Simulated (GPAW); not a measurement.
# Li K-edge XANES of LiMoO2 (R-3m)

Aim: the dependence of the Li K near-edge features of LiMoO2 (R-3m) on volume.

Calculated with GPAW 26.7.0; X-ray absorption from dipole matrix elements to empty bands, plane-wave PAW LDA.

## Step 1: Set-up

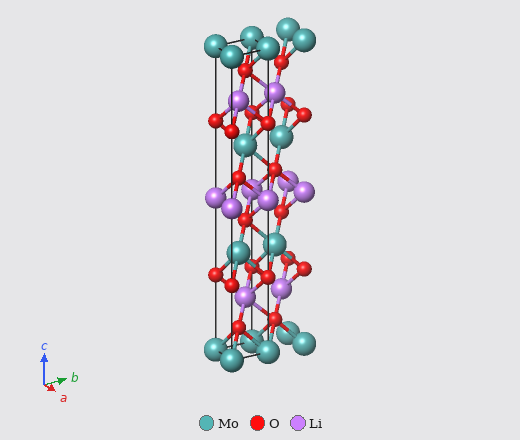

The starting structure, seen slightly off an axis (molybdenum teal, oxygen red, lithium purple). 1×2×1 cells are drawn. This picture shows the conventional cell, with its axes. Bonds to atoms that aren't drawn are left out. Some periodic images of atoms are drawn too.

## Step 2: Ground state of the crystal

A plain self-consistent run shows whether there is a gap, which decides the set-up of the core-hole run.

scf.py reads:

```python
import numpy as np
from ase import Atoms
from ase.parallel import parprint, paropen
from gpaw import GPAW, PW, FermiDirac, Mixer, MixerDif, setup_paths
from gpaw.test import gen
setup_paths.insert(0, '.')
gen('Li', name='nch1s', xcname='LDA', corehole=(1, 0, 0), write_xml=True)
from gpaw.mpi import world
world.barrier()

atoms = Atoms('MoO2Li',
    cell=[[1.38463508, 0.79941944, 5.34983415],
     [-1.38463508, 0.79941944, 5.34983415],
     [0, -1.59883887, 5.34983415]],
    scaled_positions=[[0, 0, 0],
     [0.75360679, 0.75360679, 0.75360679],
     [0.24639321, 0.24639321, 0.24639321],
     [0.5, 0.5, 0.5]],
    pbc=True)
atoms.calc = calc = GPAW(legacy_gpaw=True, mode=PW(500, force_complex_dtype=True), xc='LDA', setups={3: 'nch1s'},
    kpts={'size': (10, 10, 10), 'gamma': True}, occupations=FermiDirac(0.05),
    charge=0, mixer=Mixer(0.1, 5, 50), maxiter=150,
    convergence={'density': 0.0001, 'eigenstates': 1e-6}, txt='scf.txt')
energy = atoms.get_potential_energy() + calc.get_reference_energy()
ef = calc.get_fermi_level()
out = dict(energy=energy, fermi=ef, forces=atoms.get_forces().tolist())
parprint(f'all-electron energy {energy:.4f} eV, Fermi level {ef:.4f} eV')
ev = np.array([[calc.get_eigenvalues(k, s) for k in range(len(calc.get_ibz_k_points()))] for s in range(calc.get_number_of_spins())])
out['homo'], out['lumo'], out['counts'] = ev[ev < ef].max(), ev[ev > ef].min(), sorted(set((ev < ef).sum((0, 2)).tolist()))
out['filled'] = (ev[:, 0] < ef).sum(1).tolist()
import json
with paropen('out.json', 'w') as f:
    json.dump(out, f)
```

The run is started by

```
> OMP_NUM_THREADS=1 mpirun -n 4 gpaw python scf.py
```

Numbers of over 12 decimals in the logs are rounded to 6 here.

What it wrote:

```text
Input parameters:
  convergence: {density: 0.0001,
                eigenstates: 1e-06}
  kpts: {gamma: True,
         size: (10, 10, 10)}
  maxiter: 150
  mixer: {backend: pulay,
          beta: 0.1,
          method: separate,
          nmaxold: 5,
          weight: 50}
  mode: {ecut: 500.0,
         force_complex_dtype: True,
         name: pw}
  occupations: {fixmagmom: False,
                name: fermi-dirac,
                width: 0.05}
  setups: {3: nch1s}

Initialize ...

[... PAW data sets ...]

Reference energy: -114275.237979  # eV

Spin-paired calculation

[... convergence settings ...]
Symmetries present (total): 4
  [... symmetry matrices ...]

1000 k-points: 10 x 10 x 10 Monkhorst-Pack grid + [1/20,1/20,1/20]
282 k-points in the irreducible part of the Brillouin zone
       k-points in crystal coordinates                weights
   0:     0.00000000    0.00000000    0.00000000          1/1000
   1:     0.00000000    0.00000000    0.10000000          2/1000
   2:     0.00000000    0.00000000    0.20000000          2/1000
   3:     0.00000000    0.00000000    0.30000000          2/1000
   4:     0.00000000    0.00000000    0.40000000          2/1000
   5:     0.00000000    0.00000000    0.50000000          1/1000
   6:     0.10000000   -0.10000000    0.00000000          2/1000
   7:     0.10000000   -0.10000000    0.10000000          4/1000
   8:     0.10000000   -0.10000000    0.20000000          4/1000
   9:     0.10000000   -0.10000000    0.30000000          4/1000
          ...
 281:     0.50000000    0.50000000    0.50000000          1/1000

Wave functions: Plane wave expansion
  Cutoff energy: 500.000 eV
  Number of coefficients (min, max): 872, 913
  Pulay-stress correction: 0.000000 eV/Ang^3 (de/decut=0.000000)
  Using FFTW library
  Wavefunction extrapolation:
    Improved wavefunction reuse through dual PAW basis

Occupation numbers: Fermi-Dirac:
  width: 0.0500  # eV

Eigensolver
   Davidson(niter=2)

Densities:
  Coarse grid: 30*30*30 grid
  Fine grid: 60*60*60 grid
  Total Charge: 0.000000

Density mixing:
  Method: separate
  Backend: pulay
  Linear mixing parameter: 0.1
  old densities: 5
  Width of damping distribution: 1.1
  Damping of long wavelength oscillations: 50

[... Hamiltonian set-up ...]
Number of atoms: 4
Number of atomic orbitals: 25
Number of bands in calculation: 21
Number of valence electrons: 27
Bands to converge: occupied

... initialized

Initializing position-dependent things.

Density initialized from atomic densities
Creating initial wave functions:
  21 bands from LCAO basis set

       O

       Li

       O

       Mo

Atomic positions and initial magnetic moments

Positions:
   0 Mo     0.000000    0.000000    0.000000    ( 0.0000,  0.0000,  0.0000)
   1 O     -0.000000    0.000000   12.095014    ( 0.0000,  0.0000,  0.0000)
   2 O      0.000000    0.000000    3.954488    ( 0.0000,  0.0000,  0.0000)
   3 Li     0.000000    0.000000    8.024751    ( 0.0000,  0.0000,  0.0000)

Unit cell:
           periodic     x           y           z      points  spacing
  1. axis:    yes    1.384635    0.799419    5.349834    30     0.0791
  2. axis:    yes   -1.384635    0.799419    5.349834    30     0.0791
  3. axis:    yes    0.000000   -1.598839    5.349834    30     0.0791

  Lengths:   5.583638   5.583638   5.583638
  Angles:   28.716119  28.716119  28.716119

Effective grid spacing dv^(1/3) = 0.1096

iter:   1   -38.740126
iter:   2   -35.810199   -0.87  -1.02
iter:   3   -33.832394   -0.47  -1.15
iter:   4   -33.929239   -2.01  -1.48
iter:   5   -33.719801   -1.46  -1.44
iter:   6   -33.705357   -3.09  -2.14
iter:   7   -33.688261   -2.58  -2.27
iter:   8   -33.686039   -4.04  -2.76
iter:   9   -33.686059c  -5.41  -3.18
iter:  10   -33.686017c  -5.40  -3.41
iter:  11   -33.686018c  -6.60c -4.09c

Converged after 11 iterations.

Dipole moment: (-0.000000, 0.000000, -0.000000) |e|*Ang

Energy contributions relative to reference atoms: (reference = -114275.237979)

Kinetic:         +1.778152
Potential:       -6.718345
External:        +0.000000
XC:             -28.405622
Entropy (-ST):   -0.011183
Local:           -0.334611
SIC:             +0.000000
--------------------------
Free energy:    -33.691609
Extrapolated:   -33.686018

Showing only first 2 kpts
 Kpt  Band  Eigenvalues  Occupancy
  0    11      6.64680    2.00000
  0    12      7.70956    2.00000
  0    13      8.99743    1.99999
  0    14      8.99778    1.99999

  1    11      6.42051    2.00000
  1    12      7.83600    2.00000
  1    13      8.89462    2.00000
  1    14      9.27753    1.99855

Fermi level: 9.63884

No gap
No difference between direct/indirect transitions

Forces in eV/Ang:
  0 Mo    0.00000    0.00000    0.00000
  1 O     0.00000    0.00002   -0.66201
  2 O     0.00000   -0.00002    0.66201
  3 Li    0.00000    0.00000    0.00000
Scalar-relativistic atomic LDA calculation for Li (Lithium, Z=3)
Core hole in 1s state (1s occupation: 2.0)
300 radial gridpoints.
|------------------------------------------------|
|------------------------------------------------|
[... the atom generator's iteration count ...]

Energy contributions:
-------------------------
Kinetic:       +7.239206
XC:            -1.652020
Potential:    -12.922674
-------------------------
Total:         -7.335488

state      eigenvalue         ekin         rmax
-----------------------------------------------
1s^2.0 :    -1.878344     3.502985        0.365
2s^1.0 :    -0.105610     0.233235        3.124
2p^0.0 :    -0.041382     0.137004        3.898
-----------------------------------------------
(units: Bohr and Hartree)

Generating PAW setup
Kinetic energy of the core from tauc = 7.006868
Cutoffs:
rc(s)=2.000
rc(p)=2.000
rc(d)=2.000
rc(vbar)=1.800
rc(comp)=2.000
rc(nct)=2.000

Kinetic energy of the core states: 7.005971
Charge: 0.0
Core electrons: 2.0
Valence electrons: 1.0
Pseudo-core charge: 0.168869
Shape function alpha=2.500
Pseudo-electron charge 1.164086
state    eigenvalue         norm
--------------------------------
2s(1) :    -0.105610     0.995217
*s    :     0.894390
2p(0) :    -0.041382     0.995581
*p    :     0.958618
*d    :     0.000000
--------------------------------

Diagonalizing with gridspacing h=0.050

state   all-electron     PAW
-------------------------------
2s:      -0.105610    -0.105589
2p:      -0.041382    -0.041286
*d:                    0.026692
*f:                    0.061621
-------------------------------
all-electron energy -114308.9240 eV, Fermi level 9.6388 eV
```

The job ended after 75 s (4 MPI ranks of Arm Neoverse V1, shared host; peak memory 0.25 GiB).

The mesh shows no gap, so the system is treated as a metal and the core electron is put at the Fermi level (neutral cell).

## Step 3: Supercell without a hole, the energy reference

The photon energy needs a difference of total energies, so the cell and mesh of the coming hole run are first run without a hole.

scf.py, as its differences from that of step 2:

```diff
@@ -10,13 +10,25 @@
 
-atoms = Atoms('MoO2Li',
-    cell=[[1.38463508, 0.79941944, 5.34983415],
-     [-1.38463508, 0.79941944, 5.34983415],
-     [0, -1.59883887, 5.34983415]],
+atoms = Atoms('Mo4O8Li4',
+    cell=[[5.53854032, 0, 0],
+     [2.76927016, -4.79651661, 0],
+     [2.76927016, 1.59883887, -5.34983415]],
     scaled_positions=[[0, 0, 0],
-     [0.75360679, 0.75360679, 0.75360679],
-     [0.24639321, 0.24639321, 0.24639321],
-     [0.5, 0.5, 0.5]],
+     [0, 0.5, 0],
+     [0.5, 0, 0],
+     [0.5, 0.5, 0],
+     [0.50721358, 0.24639321, 0.73917963],
+     [0.50721358, 0.74639321, 0.73917963],
+     [0.00721358, 0.24639321, 0.73917963],
+     [0.00721358, 0.74639321, 0.73917963],
+     [0.49278642, 0.75360679, 0.26082037],
+     [0.49278642, 0.25360679, 0.26082037],
+     [0.99278642, 0.75360679, 0.26082037],
+     [0.99278642, 0.25360679, 0.26082037],
+     [0, 0.5, 0.5],
+     [0, 0, 0.5],
+     [0.5, 0.5, 0.5],
+     [0.5, 0, 0.5]],
     pbc=True)
-atoms.calc = calc = GPAW(legacy_gpaw=True, mode=PW(500, force_complex_dtype=True), xc='LDA', setups={3: 'nch1s'},
-    kpts={'size': (10, 10, 10), 'gamma': True}, occupations=FermiDirac(0.05),
+atoms.calc = calc = GPAW(legacy_gpaw=True, mode=PW(500, force_complex_dtype=True), xc='LDA', setups={12: 'nch1s'},
+    kpts={'size': (5, 5, 5), 'gamma': True}, occupations=FermiDirac(0.1),
     charge=0, mixer=Mixer(0.1, 5, 50), maxiter=150,
```

What it wrote:

```text
Input parameters:
  convergence: {density: 0.0001,
                eigenstates: 1e-06}
  kpts: {gamma: True,
         size: (5, 5, 5)}
  maxiter: 150
  mixer: {backend: pulay,
          beta: 0.1,
          method: separate,
          nmaxold: 5,
          weight: 50}
  mode: {ecut: 500.0,
         force_complex_dtype: True,
         name: pw}
  occupations: {fixmagmom: False,
                name: fermi-dirac,
[...]
<dir> UserWarning: Initial realspace grid (30,30,35) inconsistent with symmetries.
  warnings.warn(
<dir> UserWarning: Using symmetrized grid: (35,35,35).

  warnings.warn('Using symmetrized grid: ({},{},{}).\n'.format(*N_c))
<dir> UserWarning: Initial realspace grid (30,30,35) inconsistent with symmetries.
  warnings.warn(
<dir> UserWarning: Using symmetrized grid: (35,35,35).

  warnings.warn('Using symmetrized grid: ({},{},{}).\n'.format(*N_c))
all-electron energy -457235.4605 eV, Fermi level 9.6124 eV
[key lines of the parts left out:]
Converged after 18 iterations.
Dipole moment: (-0.000000, -0.000000, 0.000000) |e|*Ang
Free energy:   -134.578330
Fermi level: 9.61238
```

The job ended after 2.3 min (4 MPI ranks; peak memory 0.37 GiB; 9 min of CPU time).

Reference energy: -457235.460 eV with the cores included.

[end of part 1 of 3]

[Banner, clock and machine lines of the logs are left out without a mark of their own.]

[Logs are printed without paths, hosts, clocks, repeated set-up lines and the standing remarks that a program may print on its own settings, such as how far it seeks lower states.]

[Hosts, paths, dates, database ids (printed as entryN), source tags and the programs' standing remarks are cut or masked in the printed files.]

[Lists of maxima count a maximum above −3 eV only where it reaches 4 % of the highest in the window and stands out from its surroundings by 2 % of it (1.5 % where it reaches 55 %); shoulders and weaker maxima are passed over, and of the rest the first, up to two pre-edge ones and the few strongest are named.]
